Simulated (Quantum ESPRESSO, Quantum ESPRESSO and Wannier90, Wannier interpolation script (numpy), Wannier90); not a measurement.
# FePt: Hall response under strain

How sensitive is the Hall response of FePt to the lattice?

Main program and level: Quantum ESPRESSO and Wannier90; PBE, plane waves, spinors with spin–orbit coupling; Wannier interpolation.

### Step 1. Set-up

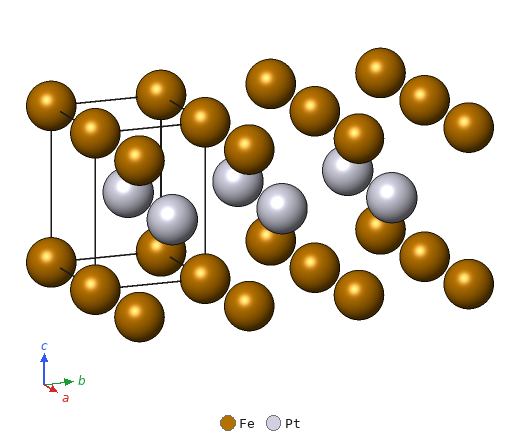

The starting structure, seen slightly off an axis (iron orange, platinum light grey). 2×3×1 cells are drawn. Some periodic images of atoms are drawn too.

The cell is taken from the Crystallography Open Database. 

### Step 2. The state with spin–orbit coupling, Quantum ESPRESSO

Anomalous and spin Hall currents need spin–orbit coupling here, so the states are spinors from the start. The run fixes the density and the energy scale for the windows of the Wannier step. With the coupling on, the direction of the moments lowers the symmetry and decides which components may be finite.

Starting order: parallel moments, majority spin along (0.00, 0.00, 1.00).

The input, scf.in:

```
&control
  calculation = 'scf', prefix = 'w', outdir = './tmp', pseudo_dir = './pseudo'
/
&system
  ibrav = 0, nat = 2, ntyp = 2
  ecutwfc = 77
  occupations = 'smearing', smearing = 'fd', degauss = 0.003675
  nbnd = 55
  noncolin = .true., lspinorb = .true.
  starting_magnetization(1) = 0.281, angle1(1) = 0.0000, angle2(1) = 0.0000
/
&electrons
  conv_thr = 1e-09, mixing_beta = 0.4, mixing_mode = 'plain', electron_maxstep = 100
/
CELL_PARAMETERS angstrom
 2.72350000 0.00000000 0.00000000
 0.00000000 2.72350000 0.00000000
 0.00000000 0.00000000 3.72000000
ATOMIC_SPECIES
 Fe 1.0 Fe.upf
 Pt 1.0 Pt.upf
ATOMIC_POSITIONS crystal
 Fe 0.00000000 0.00000000 0.00000000
 Pt 0.50000000 0.50000000 0.50000000
K_POINTS automatic
 8 8 6 0 0 0
```

On the command line:

```bash
OMP_NUM_THREADS=1 mpirun -n 8 pw.x -nk 8 -in scf.in > scf.out
```

Output:

```text
[excerpt: banner, timings and solver notes left out]
Program PWSCF v.7.5 starts
     bravais-lattice index     =            0
     lattice parameter (alat)  =       5.1467  a.u.
     unit-cell volume          =     186.2063 (a.u.)^3
     number of atoms/cell      =            2
     number of atomic types    =            2
     number of electrons       =        34.00
     number of Kohn-Sham states=           55
[...]
Called by *egterg:
     Called by h_psi:
                                        0.00s GPU  (     375 calls)
     General routines
     Parallel routines
=------------------------------------------------------------------------------=
   JOB DONE.
=------------------------------------------------------------------------------=
=------------------------------------------------------------------------------=
   JOB DONE.
=------------------------------------------------------------------------------=
[key lines of the parts left out:]
total magnetization       =    -0.00    -0.00     3.36 Bohr mag/cell
!    total energy              =    -512.30973995 Ry
the Fermi energy is    20.6895 ev
convergence has been achieved in  12 iterations
```

Run time: 65 s. Hardware: 8 MPI ranks of Arm Neoverse N1, shared host; 8.6 min of CPU time.

Numbers from this step:

```
Fermi energy           : 20.69 eV
magnetization          : 0, 0, 3.36 μB
absolute magnetization : 3.54 μB
```

The run ends ferromagnetic, in the typed pattern.

### Step 3. Non-self-consistent run

This interface needs every point of a uniform mesh, without symmetry, and many empty states for the outer window.

The input, nscf.in:

```
&control
  calculation = 'nscf', prefix = 'w', outdir = './tmp', pseudo_dir = './pseudo', verbosity = 'low'
/
&system
  ibrav = 0, nat = 2, ntyp = 2
  ecutwfc = 77
  occupations = 'smearing', smearing = 'fd', degauss = 0.003675
  nbnd = 90
  noncolin = .true., lspinorb = .true.
  starting_magnetization(1) = 0.281, angle1(1) = 0.0000, angle2(1) = 0.0000
  nosym = .true., noinv = .true.
/
&electrons
  conv_thr = 1e-09, mixing_beta = 0.4, mixing_mode = 'plain', electron_maxstep = 100, diago_full_acc = .true.
/
CELL_PARAMETERS angstrom
 2.72350000 0.00000000 0.00000000
 0.00000000 2.72350000 0.00000000
 0.00000000 0.00000000 3.72000000
ATOMIC_SPECIES
 Fe 1.0 Fe.upf
 Pt 1.0 Pt.upf
ATOMIC_POSITIONS crystal
 Fe 0.00000000 0.00000000 0.00000000
 Pt 0.50000000 0.50000000 0.50000000
K_POINTS crystal
100
 0.0000000000 0.0000000000 0.0000000000 0.01000000
 0.0000000000 0.0000000000 0.2500000000 0.01000000
 0.0000000000 0.0000000000 0.5000000000 0.01000000
 ... (the rest of the uniform mesh)
```

On the command line:

```bash
OMP_NUM_THREADS=1 mpirun -n 8 pw.x -nk 8 -in nscf.in > nscf.out
```

Output:

```text
[excerpt: banner, timings and solver notes left out]
[banner, memory and clock lines left out]
     bravais-lattice index     =            0
     lattice parameter (alat)  =       5.1467  a.u.
     unit-cell volume          =     186.2063 (a.u.)^3
     number of atoms/cell      =            2
     number of atomic types    =            2
     number of electrons       =        34.00
     number of Kohn-Sham states=           90
     kinetic-energy cutoff     =      77.0000  Ry
     charge density cutoff     =     308.0000  Ry
[...]
new r_m :   0.4055 (alat units)  2.0870 (a.u.) for type    2
     The potential is recalculated from file :
     ./tmp/w.save/charge-density
     Starting wfcs are   40 randomized atomic wfcs +   50 random wfcs
     Band Structure Calculation
     End of band structure calculation
     Number of k-points >= 100: set verbosity='high' to print the bands.
     the Fermi energy is    20.7068 ev
     (compare with:    20.6895 eV, computed in scf)
     XML data file, pseudopotentials, collected wavefunctions
                                        0.00s GPU  (     444 calls)
                                        0.00s GPU  (     444 calls)
```

Wall time 2.2 min (8 MPI ranks); 18 min of CPU time.

### Step 4. Overlaps, projections and spin matrices

Overlaps between neighbouring points give spreads and the position operator; the spin matrices serve the spin current.

The input, pw2wan.in:

```
&inputpp
  outdir = './tmp', prefix = 'w', seedname = 'w'
  write_mmn = .true., write_amn = .true., write_spn = .true., spn_formatted = .true.
/
```

On the command line:

```bash
OMP_NUM_THREADS=1 mpirun -n 8 pw2wannier90.x -in pw2wan.in > pw2wannier90.out
```

Output:

```text
[excerpt: banner, timings and solver notes left out]
[banner, memory and clock lines left out]
     Reading nscf_save data
     ./tmp/w.save/
     IMPORTANT: XC functional enforced from input :
     Exchange-correlation= PBE
                           (   1   4   3   4   0   0   0)
     Any further DFT definition will be discarded
     Please, verify this is what you really want
     Reading collected, re-writing distributed wavefunctions
      Spin CASE ( non-collinear )
  Wannier mode is: standalone
  -----------------
  *** Reading nnkp
  -----------------
[...]
0.000000    0.000000    0.000000  1  1  1    1.000000
[... cut ...]
  *** Compute  A projections
  Number of local k points =      100
  AMN calculated
  ---------------
  *** Compute  M
  ---------------
  Number of local k points =      100
  MMN calculated
  ------------------
  *** Compute  Spin
  ------------------
  Number of local k points =      100
  SPIN calculated
  *** Orbital terms are not computed
  *** SHC terms are not computed
  ----------------
  *** Write bands
  ----------------
  *** Plot info is not printed
  *** Parity info is not printed
  ------------
  *** Stop pp
  ------------
     Internal routines:
     Internal routines:
```

Run time: 33 s. Hardware: 8 MPI ranks.

### Step 5. Wannier90

The subspace is chosen for smoothness across the zone with the frozen states kept; with no localisation steps the functions are the projections of the trial orbitals on that subspace.

The input, w.win:

```
num_wann = 36
num_bands = 74
exclude_bands = 1-16
dis_win_max = 65.37
dis_froz_max = 23.69
dis_num_iter = 40
dis_conv_tol = 1e-7
dis_mix_ratio = 0.8
num_iter = 0
conv_tol = 1e-6
conv_window = 4
num_print_cycles = 50
guiding_centres = true
spinors = true
spn_formatted = true
write_u_matrices = true
begin projections
f=0.000000,0.000000,0.000000:s;p;d
f=0.500000,0.500000,0.500000:s;p;d
end projections
begin unit_cell_cart
ang
 2.72350000 0.00000000 0.00000000
 0.00000000 2.72350000 0.00000000
 0.00000000 0.00000000 3.72000000
end unit_cell_cart
begin atoms_frac
Fe 0.00000000 0.00000000 0.00000000
Pt 0.50000000 0.50000000 0.50000000
end atoms_frac
mp_grid = 5 5 4
begin kpoints
 0.0000000000 0.0000000000 0.0000000000
 0.0000000000 0.0000000000 0.2500000000
 0.0000000000 0.0000000000 0.5000000000
 ... (the rest of the uniform mesh)
end kpoints
```

On the command line:

```bash
OMP_NUM_THREADS=1 mpirun -n 8 wannier90.x w > wannier90.out
```

Output:

```text
[excerpt: banners, tables of k-points and intermediate centres left out]
                                    SYSTEM
                                    ------
                              Lattice Vectors (Ang)
                    a_1     2.723500   0.000000   0.000000
                    a_2     0.000000   2.723500   0.000000
                    a_3     0.000000   0.000000   3.720000
                   Unit Cell Volume:      27.59292  (Ang^3)
                        Reciprocal-Space Vectors (Ang^-1)
                    b_1     2.307026   0.000000   0.000000
[...]
 All done: wannier90 exiting
```

Wannier90's subspace iteration was stopped at its cap, which is common practice; the check of the interpolation is the first test of the model.

Read from the output:

| Property | Result |
| --- | --- |
| gauge-invariant spread | 24.16 Å² |
| diagonal spread | 4.95e-4 Å² |
| off-diagonal spread | 18.69 Å² |
| total spread | 42.84 Å² |

Interpolated by postw90 (geninterp) along a path through the zone, the model misses the run's bands near the Fermi energy by 18 meV r.m.s. (130 meV at most).

### Step 6. Berry-phase sums

Now the model is summed over the zone. Several meshes show the convergence; the finer ones use the symmetry of the state to skip equivalent points.

A script takes Wannier90's subspace and gauge as they are, with no iterations of its own, and reads the exact spin matrices. Pairs of states closer than 0.02 eV are damped in the spin and orbital sums (the key broadening serves the optics alone). Meshes are rounded to multiples of the Wannier mesh, and the results are averaged over the point group, which imposes its zeros and equalities. Vectors are given as (σ_yz, σ_zx, σ_xy). The axis is that of the majority spin, which the programs print as a positive magnetization (up less down electrons); the magnetic moment of electrons points against their spin, so papers that count along it give the other sign.

The input, berry.in:

```
seed = w
model = wannier90
reduce_mesh = true
fermi_energy = 20.68951
temperature = 300
threads = 8
electrons = 18
moments = 0.000 -0.000 3.030  -0.000 -0.000 0.396
meshes = 35 35 28  75 75 60  110 110 88
outer_window = 10.87 65.37
frozen_window = 10.87 23.69
broadening = 0.1
plane = -0.0 -0.5 -0.5  0 1 0  0 0 1
plane_points = 61
node_window = 0.2
node_mesh = 14
```

On the command line:

```bash
python berry.py berry.in
```

Output:

```text
Wannier interpolation of Berry-phase quantities

 bands 74, functions 36, k-points 100 (5 5 4), neighbours 6
 states in the outer window: 66 to 72; frozen: 20 to 24
 subspace: Omega_I = 24.1572 A^2 [...]; least singular value of the projections 1.56e-01; [...]; share on the trial orbitals 0.9885
 total spread 42.8443 A^2
   n      centre (A)                     spread (A^2)
   1    0.0000    0.0000    0.0000     1.5740
   2    0.0000    0.0000    0.0000     1.6369
   3    0.0000    0.0000    0.0000     1.6278
   4    0.0000    0.0000    0.0000     1.7117
   5    0.0000    0.0000    0.0000     1.5980
   6    0.0000    0.0000    0.0000     1.6613
[...]
sums are averaged over 16 operations of the point group (8 with time reversal)
 Fermi level of the model for 18 electrons at 300 K: 20.7543 eV (+65 meV from the typed one)
 model ready after 18 s

 anomalous Hall conductivity at the Fermi level (S/cm)
   mesh            T = 0: yz          zx          xy    |  T: yz          zx          xy       seconds   points summed
   35   35   28          0.0         0.0      -847.6  |         0.0         0.0      -818.5      27.9     34300
   75   75   60          0.0         0.0      -801.9  |         0.0         0.0      -818.7      22.8     28800
  110  110   88          0.0         0.0      -816.8  |         0.0         0.0      -825.2      72.8     93600
 mesh 35 35 28: spin Hall z:xy x:yz y:zx     352.2     871.6     295.0; orbital    1466.4     954.4    1003.6; Nernst   0.000   0.000  -0.543
 mesh 75 75 60: spin Hall z:xy x:yz y:zx     348.1     923.8     286.5; orbital    1445.5     989.2    1008.3; Nernst   0.000   0.000  -0.291
 mesh 110 110 88: spin Hall z:xy x:yz y:zx     343.5     940.0     287.6; orbital    1446.8     998.6    1010.7; Nernst   0.000   0.000  -0.551
 largest part removed by the averaging on the shifted mesh 35 35 28 (noise of model and mesh): ahc 2, shc 111, ohc 56

 at the Fermi level, T = 300 K: states below 18.000, density of states 1.340 /eV a cell
 anomalous Nernst conductivity yz zx xy (A/(m K)):     0.000     0.000    -0.551
 plasma energies xx yy zz (eV):    6.473    6.473    5.538
 spin moment of the model (muB):    0.000    0.000    3.330
 orbital moment about the atoms (muB):   0.0000   0.0000   0.1467
 spin Hall conductivity ((hbar/e) S/cm); rows current, columns field
   x         0.0        0.0        0.0
             0.0        0.0      940.0
             0.0     -287.6        0.0
   y         0.0        0.0     -940.0
             0.0        0.0        0.0
           287.6        0.0        0.0
   z         0.0      343.5        0.0
          -343.5        0.0        0.0
             0.0        0.0        0.0
 orbital (atom-centred) Hall conductivity ((hbar/e) S/cm); rows current, columns field
   x         0.0        0.0        0.0
             0.0        0.0      998.6
             0.0    -1010.7        0.0
   y         0.0        0.0     -998.6
             0.0        0.0        0.0
          1010.7        0.0        0.0
   z         0.0     1446.8        0.0
         -1446.8        0.0        0.0
             0.0        0.0        0.0
[...]
curvature map on 61 x 61 points: largest |Omega| x y z (A^2)        0.0      264.5      384.7

 touching points of neighbouring bands within 0.2 eV: 9 found (8 s; the search isn't exhaustive)
    k (fractional)              lower band  E-EF (eV)  Chern number
  -0.2568  -0.2568  -0.1263       18       0.167 line or unresolved
   0.2568   0.2568   0.1263       18       0.167 line or unresolved
   0.2568   0.2568  -0.1263       18       0.167 line or unresolved
   0.2568  -0.2568   0.1263       18       0.167 line or unresolved
  -0.2568   0.2568   0.1263       18       0.167 line or unresolved
   0.2568  -0.2568  -0.1263       18       0.167 line or unresolved
  -0.2568   0.2568  -0.1263       18       0.167 line or unresolved
  -0.2568  -0.2568   0.1263       18       0.167 line or unresolved
   0.0000   0.0000  -0.2042       19       0.077       +1

 done after 160 s
```

It took 2.7 min on 8 threads; peak memory 0.46 GiB; 18 min of CPU time.

Counting electrons on the dense mesh moves the Fermi energy by +65 meV from the typed one; the mesh and smearing of the self-consistent run and the miss of the model all enter. All sums of the script use the moved value.

The model follows the run's bands within 1.5 eV of the Fermi energy to 18 meV r.m.s. and 130 meV at worst, inside the 50 and 400 meV that were set as limits.

On the meshes from coarse to fine the Hall conductivity along the spin axis at 300 K reads -819, -819 and -825 S/cm. The last step changes it by under 1 %, so at the Fermi energy the sum has settled for this model.

On the meshes from coarse to fine the spin Hall component z:xy at 300 K reads 352, 348 and 344 (hbar/e) S/cm. The last step changes it by about 1 %, so at the Fermi energy the sum has settled for this model.

T = 300 K, mesh [110, 110, 88]. Table of anomalous Hall conductivity, xy by shift of the Fermi energy, zero at the neutral filling:

```
shift of the Fermi energy (eV)  anomalous Hall conductivity, xy (S/cm)
                         -1.50                                   -1232
                         -1.25                                   -1629
                         -1.00                                   -1581
                         -0.75                                   -2135
                         -0.50                                   -1622
                         -0.25                                   -1103
                          0.00                                    -825
                          0.25                                    -618
                          0.50                                     180
                          0.75                                   -52.1
                          1.00                                     267
                          1.25                                    1123
                          1.50                                     824
```

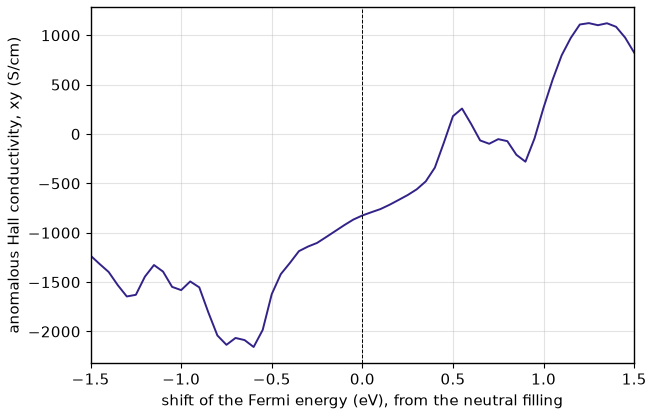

Anomalous Hall conductivity, xy against shift of the Fermi energy.

T = 300 K, mesh [110, 110, 88]. Spin Hall conductivity, z:xy against shift of the Fermi energy, zero at the neutral filling:

```
shift of the Fermi energy (eV)  spin Hall conductivity, z:xy ((hbar/e) S/cm)
                         -1.50                                           485
                         -1.25                                           876
                         -1.00                                           517
                         -0.75                                           593
                         -0.50                                           888
                         -0.25                                           467
                          0.00                                           343
                          0.25                                           327
                          0.50                                           388
                          0.75                                           439
                          1.00                                           625
                          1.25                                           661
                          1.50                                           691
```

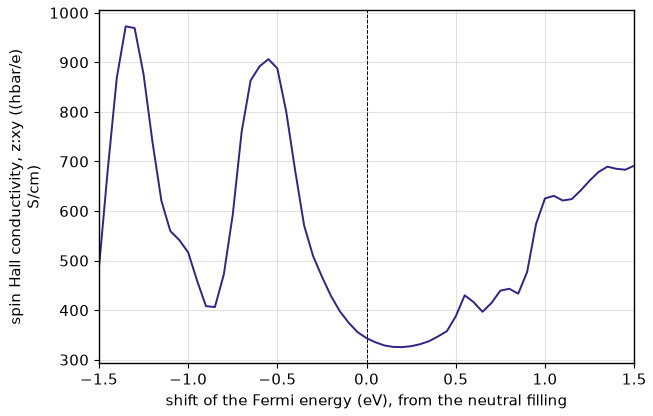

Spin Hall conductivity, z:xy against shift of the Fermi energy.

### Step 7. SCF on spinors, Quantum ESPRESSO

The cell is changed (axial strain -0.040, counted from the unstrained cell), and the chain is run anew.

Starting order: parallel moments, majority spin along (0.00, 0.00, 1.00).

The cell differs from the one that the last finished run ended in (a 2.724 → 2.780 Å, b 2.724 → 2.780 Å, c 3.720 → 3.571 Å).

Changes to scf.in since step 2:

```diff
@@ -15,5 +15,5 @@
 CELL_PARAMETERS angstrom
- 2.72350000 0.00000000 0.00000000
- 0.00000000 2.72350000 0.00000000
- 0.00000000 0.00000000 3.72000000
+ 2.77966055 0.00000000 0.00000000
+ 0.00000000 2.77966055 0.00000000
+ 0.00000000 0.00000000 3.57120000
 ATOMIC_SPECIES
```

On the command line:

```bash
OMP_NUM_THREADS=1 mpirun -n 8 pw.x -nk 8 -in scf.in > scf.out
```

Output:

```text
[excerpt: banner, timings and solver notes left out]
[banner, memory and clock lines left out]
     bravais-lattice index     =            0
     lattice parameter (alat)  =       5.2528  a.u.
     unit-cell volume          =     186.2063 (a.u.)^3
     number of atoms/cell      =            2
     number of atomic types    =            2
     number of electrons       =        34.00
[...]
xc contribution           =     -83.31434825 Ry
     ewald contribution        =    -368.98081222 Ry
     total magnetization       =    -0.00     0.00     3.40 Bohr mag/cell
     absolute magnetization    =     3.57 Bohr mag/cell
     convergence has been achieved in  12 iterations
     XML data file, charge density, pseudopotentials, collected wavefunctions
                                        0.00s GPU  (     370 calls)
                                        0.00s GPU  (     370 calls)
[key lines of the parts left out:]
!    total energy              =    -512.30662632 Ry
the Fermi energy is    20.8310 ev
```

Run time: 72 s. Hardware: 8 MPI ranks.

Read from the output:

```
Fermi energy           : 20.83 eV
magnetization          : 0, 0, 3.4 μB
absolute magnetization : 3.57 μB
```

The run ends ferromagnetic, in the typed pattern.

(Continued in part 2 of 2.)

[Logs and program files are shortened in this print: banners, set-up blocks, solver, clock and traceback lines can be left out without a mark of their own.]

[Logs are printed without paths, hosts, clocks, repeated set-up lines and the standing remarks that a program may print on its own settings, such as how far it seeks lower states.]

[Hosts, paths, dates, database ids (printed as entryN), source tags and the programs' standing remarks are cut or masked in the printed files.]

[Where a cell is said to come from a database of computed structures, the database is the Materials Project.]

[Lattice constants of own cells that a recipe calls measured were typed without a cited source.]
